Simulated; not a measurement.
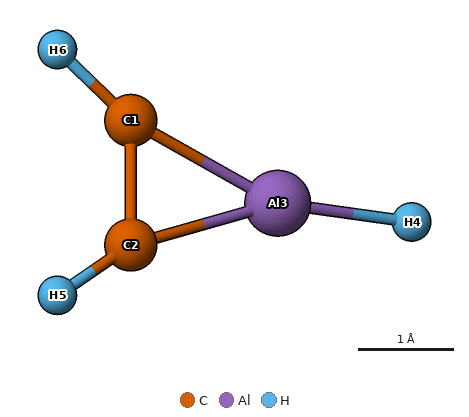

Figure 1. The structure (ball-and-stick view, seen at a tilt; atoms are numbered from 1 in the order of the input). Sticks mark near contacts.

## Single-point calculation of C$_{2}$H$_{3}$Al

C$_{2}$H$_{3}$Al, computed with RKS r2SCAN-D4/def2-TZVPP.

The geometry comes from this level: PBE0-D4/def2-TZVP.

Output:
```
Functional definition: r2SCAN
  name "r2SCAN"
  cite "Furness, Kaplan, Ning, Perdew & Sun, J. Phys. Chem. Lett. 11, 8208 (2020) doi:10.1021/acs.jpclett.0c02405"
  cite "Furness, Kaplan, Ning, Perdew & Sun, J. Phys. Chem. Lett. 11, 9248 (2020) doi:10.1021/acs.jpclett.0c03077"
  parent r2scan
  parameter k0 = 0.174
  parameter k1 = 0.065
  parameter a1 = 4.9479
  exchange = r2scan_x(k0 = k0, k1 = k1, a1 = a1)
  correlation = r2scan_c
806 factors; their error is unknown
mean field evaluation 1: about -8705.4976 eV, gradient 6.3e1 eV
mean field evaluation 2: about -8644.6204 eV, gradient 1.4e2 eV
mean field evaluation 4: about -8716.0216 eV, gradient 6.9e0 eV
mean field evaluation 8: about -8716.2040 eV, gradient 1.7e-1 eV
mean field evaluation 16: about -8716.1897 eV, gradient 2.3e-4 eV
mean field -8716.18966125 eV, -320.3140620056 hartree, gradient 2.1e-5 eV, S^2 0.000000; 0 other end points of the search recorded, 0 dependent functions left out
reference -8716.18967297 eV, -320.3140624360 hartree; 14, 14 occupied and 132, 132 virtual orbitals, 806 factors
Total energy: -8716.20979867 eV, -320.3148020419 hartree
```

This output came from the following input.

The input:
```yaml
crystal:
  periodic: [false, false, false]
  atoms:
    - {symbol: C, position_ang: [0.150130, 0.229000, 0.679315]}
    - {symbol: C, position_ang: [0.588766, 0.252156, -0.615080]}
    - {symbol: Al, position_ang: [-0.984058, -0.711394, -0.443582]}
    - {symbol: H, position_ang: [-2.217756, -1.579095, -0.877160]}
    - {symbol: H, position_ang: [1.479285, 0.739389, -1.008423]}
    - {symbol: H, position_ang: [0.612893, 0.693652, 1.548273]}
basis:
  gaussian: {orbitals: def2-TZVPP}
hamiltonian: {xc: r2scan, dispersion: d4}
```

Command:
```bash
dft run in.yaml --threads 2 --pin off --events-out ev --progress --plain --max-ram 4352MiB
```

Results in brief:

| quantity | value |
| --- | --- |
| outcome | converged |
| total energy | −8716.2098 eV |
| mean-field energy | −8716.1897 eV |
| dispersion energy | −0.0201 eV |
| SCF solution under orbital rotations | stable |
| hardware | 2 threads of Arm Neoverse V2, 95 GiB of memory available, shared host |
| wall time | 2.3 s (CPU time 4.2 s) |
| peak memory | 0.15 GiB |
